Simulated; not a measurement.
**Nudged elastic band of SiH5SeF**

SiH5SeF, computed with RKS PBE0-D4/def2-SVP.

Figures and captions count atoms from 1; the log counts them from 0 in places.

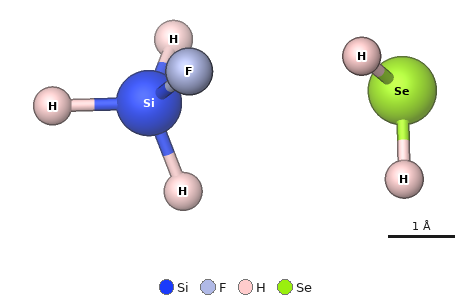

**Figure 1.** The starting structure (ball-and-stick view, seen at a tilt).

**Input file**
```yaml
crystal:
  periodic: [false, false, false]
  atoms:
    - {symbol: Si, position_ang: [-0.740727, 0.354623, -1.132915]}
    - {symbol: F, position_ang: [0.839436, 0.629156, -1.087244]}
    - {symbol: H, position_ang: [-0.968838, -1.106549, -1.189101]}
    - {symbol: H, position_ang: [-1.361762, 0.950080, 0.071719]}
    - {symbol: H, position_ang: [-1.262969, 1.007672, -2.358147]}
    - {symbol: H, position_ang: [1.833651, -0.659032, 1.024068]}
    - {symbol: Se, position_ang: [0.904594, -1.236446, 2.001253]}
    - {symbol: H, position_ang: [0.756615, 0.060497, 2.670368]}
basis:
  gaussian: {orbitals: def2-SVP}
hamiltonian: {xc: pbe0, dispersion: d4}
neb:
  images: 5
  climbing: true
  max_iterations: 40
  initial_path: idpp
  final_atoms:
    - {symbol: Si, position_ang: [-1.126900, 0.044778, -0.238191]}
    - {symbol: F, position_ang: [2.520866, -0.121992, -1.058531]}
    - {symbol: H, position_ang: [-1.341835, -1.117297, -1.130488]}
    - {symbol: H, position_ang: [-2.395492, 0.437701, 0.420935]}
    - {symbol: H, position_ang: [-0.554356, 1.192233, -0.978195]}
    - {symbol: H, position_ang: [2.011507, -0.322599, -0.299725]}
    - {symbol: Se, position_ang: [0.373062, -0.716216, 1.326795]}
    - {symbol: H, position_ang: [0.513147, 0.603392, 1.957399]}
```

Hardware: 4 threads of AMD EPYC, 180 GiB of memory available, shared host.

Launch command:
```bash
dft run in.yaml --threads 4 --pin off --events-out ev --progress --plain --max-ram 9574MiB
```

**What the program printed**
```
Functional definition: PBE0
  name "PBE0"
  cite "Adamo & Barone, J. Chem. Phys. 110, 6158 (1999) doi:10.1063/1.478522"
  cite "Perdew, Burke & Ernzerhof, Phys. Rev. Lett. 77, 3865 (1996) doi:10.1103/PhysRevLett.77.3865"
  parent pbe
  parameter a = 0.25
  parameter kappa = 0.804
  parameter beta = 0.06672455060314922
  exchange = (1 - a)*pbe_x(kappa = kappa, mu = beta*pi^2/3) + a*exact_x
  correlation = pbe_c(beta = beta)
919 factors; integrals over basis functions are off by at most 4.3e-4 eV
mean field evaluation 1: about -75998.9711 eV, gradient 2.7e1 eV
mean field evaluation 2: about -75997.9514 eV, gradient 3.8e1 eV
mean field evaluation 4: about -76000.0871 eV, gradient 4.3e-1 eV
mean field evaluation 8: about -76000.0925 eV, gradient 1.4e-2 eV
mean field -76000.09251606 eV, -2792.9518852521 hartree, gradient 2.4e-5 eV, S^2 0.000000; 0 other end points of the search recorded, 0 dependent functions left out
the calculation of the forces begins
reference -76000.09254160 eV, -2792.9518861908 hartree; 31, 31 occupied and 58, 58 virtual orbitals, 919 factors
921 factors; integrals over basis functions are off by at most 9.8e-4 eV
mean field evaluation 16: about -75998.1786 eV, gradient 3.0e1 eV
mean field -75999.62148148 eV, -2792.9345750507 hartree, gradient 4.2e-5 eV, S^2 0.000000; 0 other end points of the search recorded, 0 dependent functions left out
[... from here on the field's lines of each further geometry are left out, up to the last ...]
WARN: NEB end point (image 0): max|allowed force component| = 9.274e-1 eV/Å (the criterion of neb.relax_end_points is 1.000e-2). That is over neb.f_tol: it is no minimum, so the barrier can be far off. Relax it first
WARN: NEB end point (image 6): max|allowed force component| = 1.435e-1 eV/Å (the criterion of neb.relax_end_points is 1.000e-2). That is over neb.f_tol: it is no minimum, so the barrier can be far off. Relax it first
NEB iter   1: max|band force component| = 5.242e0 eV/Å  barrier→ = 4.5580 eV  barrier← = 4.0993 eV  Δτ_max = 0.2000 Å  (177 SCF iters)
NEB iter   2: max|band force component| = 3.635e0 eV/Å  barrier→ = 3.2986 eV  barrier← = 2.8399 eV  Δτ_max = 0.2000 Å  (141 SCF iters)
NEB iter   3: max|band force component| = 6.215e0 eV/Å  barrier→ = 2.3251 eV  barrier← = 1.8663 eV  Δτ_max = 0.1008 Å  (145 SCF iters)
NEB iter   4: max|band force component| = 2.163e0 eV/Å  barrier→ = 1.9337 eV  barrier← = 1.4750 eV  Δτ_max = 0.2000 Å  (134 SCF iters)
NEB iter   5: max|band force component| = 9.580e-1 eV/Å  barrier→ = 1.6384 eV  barrier← = 1.1796 eV  Δτ_max = 0.1987 Å  (127 SCF iters)
NEB iter   6: max|band force component| = 2.577e0 eV/Å  barrier→ = 1.5940 eV  barrier← = 1.1353 eV  Δτ_max = 0.0976 Å  (129 SCF iters)
NEB iter   7: max|band force component| = 4.314e-1 eV/Å  barrier→ = 1.5274 eV  barrier← = 1.0687 eV  CI = image 3  Δτ_max = 0.1786 Å  (124 SCF iters)
NEB iter   8: max|band force component| = 3.334e-1 eV/Å  barrier→ = 1.5377 eV  barrier← = 1.0789 eV  CI = image 3  Δτ_max = 0.1064 Å  (130 SCF iters)
NEB iter   9: max|band force component| = 1.694e-1 eV/Å  barrier→ = 1.5317 eV  barrier← = 1.0729 eV  CI = image 3  Δτ_max = 0.0798 Å  (126 SCF iters)
NEB iter  10: max|band force component| = 2.203e-1 eV/Å  barrier→ = 1.5247 eV  barrier← = 1.0660 eV  CI = image 3  Δτ_max = 0.0384 Å  (121 SCF iters)
NEB iter  11: max|band force component| = 1.185e-1 eV/Å  barrier→ = 1.5211 eV  barrier← = 1.0624 eV  CI = image 3  Δτ_max = 0.0400 Å  (122 SCF iters)
NEB iter  12: max|band force component| = 3.735e-1 eV/Å  barrier→ = 1.5173 eV  barrier← = 1.0586 eV  CI = image 3  Δτ_max = 0.0200 Å  (125 SCF iters)
NEB iter  13: max|band force component| = 4.328e-2 eV/Å  barrier→ = 1.5161 eV  barrier← = 1.0574 eV  CI = image 3  Δτ_max = 0.0227 Å  (125 SCF iters)
NEB iter  14: max|band force component| = 4.437e-2 eV/Å  barrier→ = 1.5148 eV  barrier← = 1.0560 eV  CI = image 3  Δτ_max = 0.0178 Å  (24 SCF iters)
NEB iter  15: max|band force component| = 6.696e-2 eV/Å  barrier→ = 1.5139 eV  barrier← = 1.0551 eV  CI = image 3  Δτ_max = 0.0400 Å  (25 SCF iters)
NEB iter  16: max|band force component| = 3.815e-2 eV/Å  barrier→ = 1.5133 eV  barrier← = 1.0545 eV  CI = image 3  Δτ_max = 0.0144 Å  (120 SCF iters)
NEB iter  17: max|band force component| = 5.783e-2 eV/Å  barrier→ = 1.5130 eV  barrier← = 1.0543 eV  CI = image 3  Δτ_max = 0.0400 Å  (24 SCF iters)
the calculation of the forces begins
reference -75998.60239931 eV, -2792.8971244718 hartree; 31, 31 occupied and 58, 58 virtual orbitals, 921 factors
these checks for a lower state are left out or cut short: stability, starts, cluster_reference, orbital_swaps, neighbouring_geometries, increment
921 factors; integrals over basis functions are off by at most 1.0e-3 eV
mean field -75998.96901438 eV, -2792.9105973270 hartree, gradient 1.4e-6 eV, S^2 0.000000; 0 other end points of the search recorded, 0 dependent functions left out
the calculation of the forces begins
reference -75998.96903692 eV, -2792.9105981554 hartree; 31, 31 occupied and 58, 58 virtual orbitals, 921 factors
NEB iter  18: max|band force component| = 3.043e-2 eV/Å  barrier→ = 1.5126 eV  barrier← = 1.0539 eV  CI = image 3  CI's point: of a kind that is not told: the force calls were inconclusive, a negative curvature could not be distinguished from the path's own, the only one lies far off the path, or fixed occupations may fill a level only in part  Δτ_max = 0.0000 Å  (987 SCF iters)
```

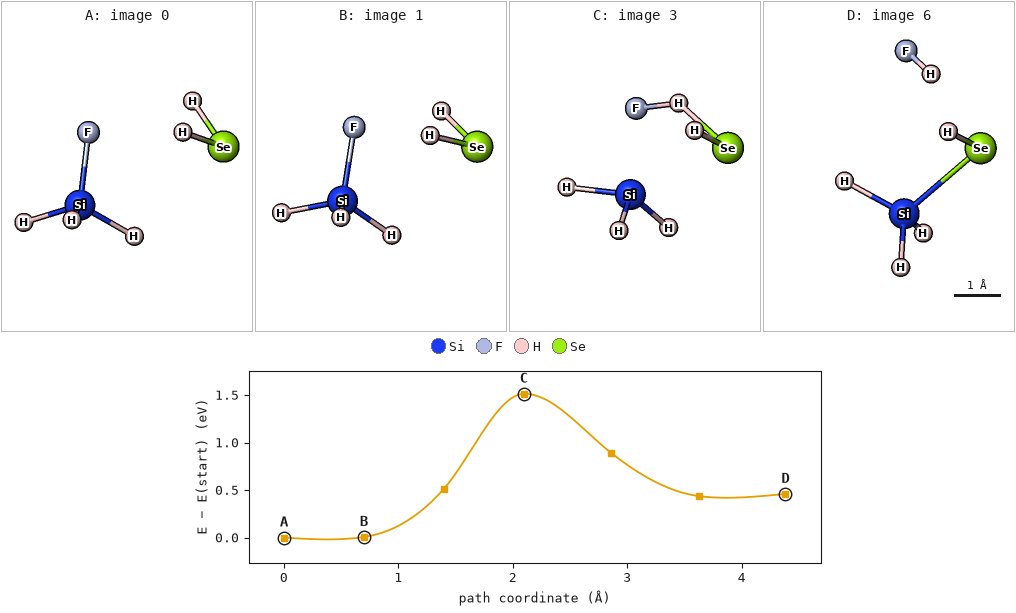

**Figure 2.** Images of the last band (counted from 0; ball-and-stick, seen at a tilt) above the energy along the path; the line is a cubic interpolation that uses the forces. The highest image is number 3, 1.513 eV above the start and 1.054 eV above the end (the climbing image); the end lies 0.459 eV above the start. The path is 4.38 Å long. The band converged in 18 iterations. The end points carry forces over 0.1 eV/Å, so they aren't fully relaxed minima and the barriers are approximate.

```
Total energy: -75998.68437492 eV, -2792.9001370200 hartree
Atom 0 at    -0.700175     0.010881    -0.506472 Å, force     0.003387     0.004543    -0.010257 eV/Å
Atom 1 at     1.161440     0.270812    -1.002971 Å, force    -0.016772     0.015753     0.003488 eV/Å
Atom 2 at    -1.010538    -1.391566    -0.883828 Å, force     0.000236     0.000639     0.003165 eV/Å
Atom 3 at    -1.646592     0.587028     0.497992 Å, force     0.009994     0.002881    -0.005982 eV/Å
Atom 4 at    -0.927112     0.890475    -1.697505 Å, force    -0.002220    -0.004454    -0.002469 eV/Å
Atom 5 at     1.500203    -0.137405    -0.039695 Å, force    -0.005690    -0.019556     0.010412 eV/Å
Atom 6 at     0.809822    -0.775290     1.491529 Å, force     0.016056     0.000996    -0.000523 eV/Å
Atom 7 at     0.812952     0.545066     2.140951 Å, force    -0.004991    -0.000803     0.002166 eV/Å
Dipole moment:    -0.008351     0.127973     0.039683 e Å
```

**The last band as extended XYZ (Å, eV, eV/Å)**
```
8
Properties=species:S:1:pos:R:3:forces:R:3 image=0 energy=-76000.19695
Si   -0.7407    0.3546   -1.1329   -0.6639  -0.1496   0.0145
F     0.8394    0.6292   -1.0872    0.9274   0.1486   0.0496
H    -0.9688   -1.1065   -1.1891   -0.0586  -0.1422  -0.0178
H    -1.3618    0.9501    0.0717   -0.0967   0.0623   0.1094
H    -1.2630    1.0077   -2.3581   -0.0847   0.0567  -0.1130
H     1.8337   -0.6590    1.0241    0.0139   0.0292  -0.0650
Se    0.9046   -1.2364    2.0013   -0.0263  -0.0566  -0.0093
H     0.7566    0.0605    2.6704   -0.0111   0.0516   0.0317
8
Properties=species:S:1:pos:R:3:forces:R:3 image=1 energy=-76000.19094
Si   -0.7089    0.2418   -0.9782   -0.0215   0.0188  -0.0521
F     0.9040    0.5194   -0.9800   -0.0348   0.0400  -0.0185
H    -0.9489   -1.2185   -1.1280    0.0016   0.0243  -0.0188
H    -1.3207    0.7647    0.2730    0.0385   0.0277  -0.0262
H    -1.2335    0.9962   -2.1474   -0.0767  -0.0124  -0.0629
H     1.6420   -0.5566    0.7031    0.0349  -0.0498   0.0778
Se    0.9690   -1.0616    1.9091    0.0516  -0.0266   0.0689
H     0.6970    0.3146    2.3485    0.0065  -0.0220   0.0317
8
Properties=species:S:1:pos:R:3:forces:R:3 image=2 energy=-75999.68528
Si   -0.6735    0.1195   -0.7674    0.0015   0.1817  -0.4949
F     0.9726    0.3796   -0.9786   -0.4963   0.2281  -0.0767
H    -0.9763   -1.3192   -0.9845    0.0448   0.0434  -0.0433
H    -1.4485    0.6428    0.4032    0.4240   0.0593  -0.0580
H    -1.0503    0.9756   -1.9061   -0.4661   0.0368  -0.3809
H     1.5394   -0.3470    0.3991    0.0801  -0.3559   0.7756
Se    0.8955   -0.9015    1.6362    0.3756  -0.1371   0.2644
H     0.7410    0.4502    2.1981    0.0363  -0.0562   0.0137
8
Properties=species:S:1:pos:R:3:forces:R:3 image=3 energy=-75998.68435
Si   -0.7002    0.0109   -0.5065    0.0034   0.0045  -0.0103
F     1.1614    0.2708   -1.0030   -0.0168   0.0158   0.0035
H    -1.0105   -1.3916   -0.8838    0.0002   0.0006   0.0032
H    -1.6466    0.5870    0.4980    0.0100   0.0029  -0.0060
H    -0.9271    0.8905   -1.6975   -0.0022  -0.0045  -0.0025
H     1.5002   -0.1374   -0.0397   -0.0057  -0.0196   0.0104
Se    0.8098   -0.7753    1.4915    0.0161   0.0010  -0.0005
H     0.8130    0.5451    2.1410   -0.0050  -0.0008   0.0022
8
Properties=species:S:1:pos:R:3:forces:R:3 image=4 energy=-75999.30797
Si   -0.8582   -0.0699   -0.2690   -0.1816  -0.0605   0.2681
F     1.4794    0.2054   -1.2478    0.4991  -0.0734  -0.2526
H    -1.0973   -1.4475   -0.7764   -0.1049  -0.0138   0.0318
H    -1.9308    0.4604    0.6021   -0.3886  -0.1107   0.0890
H    -0.8089    0.8628   -1.4346    0.2630   0.0414   0.2928
H     1.6596   -0.0617   -0.3508    0.2119   0.0739  -0.3165
Se    0.7359   -0.6319    1.4116   -0.2085   0.0784  -0.0693
H     0.8203    0.6823    2.0650   -0.0904   0.0646  -0.0433
8
Properties=species:S:1:pos:R:3:forces:R:3 image=5 energy=-75999.75988
Si   -0.9798   -0.1254   -0.0746   -0.0282   0.0165   0.0473
F     1.6991    0.0483   -1.5534    0.0860  -0.0384  -0.0319
H    -1.1365   -1.4602   -0.7119   -0.0178   0.0151  -0.0101
H    -2.1848    0.2400    0.7194   -0.0754  -0.0495   0.0147
H    -0.7117    0.9349   -1.0809    0.0454   0.0138   0.0836
H     1.7635   -0.0560   -0.6244    0.0390  -0.0007  -0.0734
Se    0.7722   -0.4765    1.3970   -0.0147   0.0120  -0.0058
H     0.7780    0.8949    1.9289   -0.0344   0.0311  -0.0242
8
Properties=species:S:1:pos:R:3:forces:R:3 image=6 energy=-75999.73821
Si   -1.1351   -0.1774    0.0938    0.1244  -0.0086  -0.0048
F     2.1274    0.1026   -1.7186   -0.1382  -0.0182   0.1435
H    -1.3373   -1.4946   -0.5520   -0.0114  -0.1152  -0.0679
H    -2.2393    0.1150    1.0389   -0.1196   0.0310   0.0848
H    -1.0191    0.9025   -0.9124    0.0001   0.1110  -0.1039
H     1.8854   -0.0436   -0.8267    0.0819   0.0022  -0.1254
Se    0.8433   -0.4089    1.2386    0.0565  -0.0611   0.0485
H     0.8747    1.0045    1.6385    0.0064   0.0590   0.0253
```

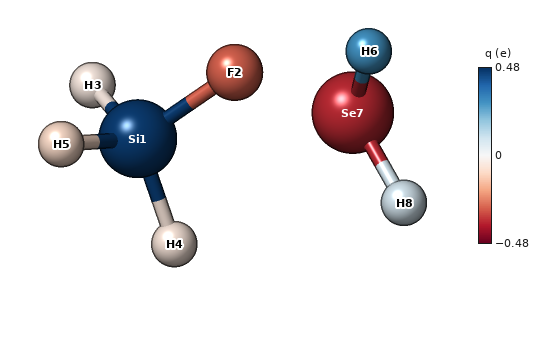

**Figure 3.** Mulliken charges, as the colour of each atom (ball-and-stick view, seen at a tilt; atoms are numbered from 1 in the order of the input). By element: Si +0.46, F −0.28, H −0.09 to +0.29 and Se −0.36 e.

**Key numbers**

- outcome: converged
- barrier, forward: 1.513 eV
- barrier, backward: 1.054 eV
- dipole moment (one image of the band): 0.64 D
- wall time: 4.7 min (CPU time 15 min)
- peak memory: 0.45 GiB
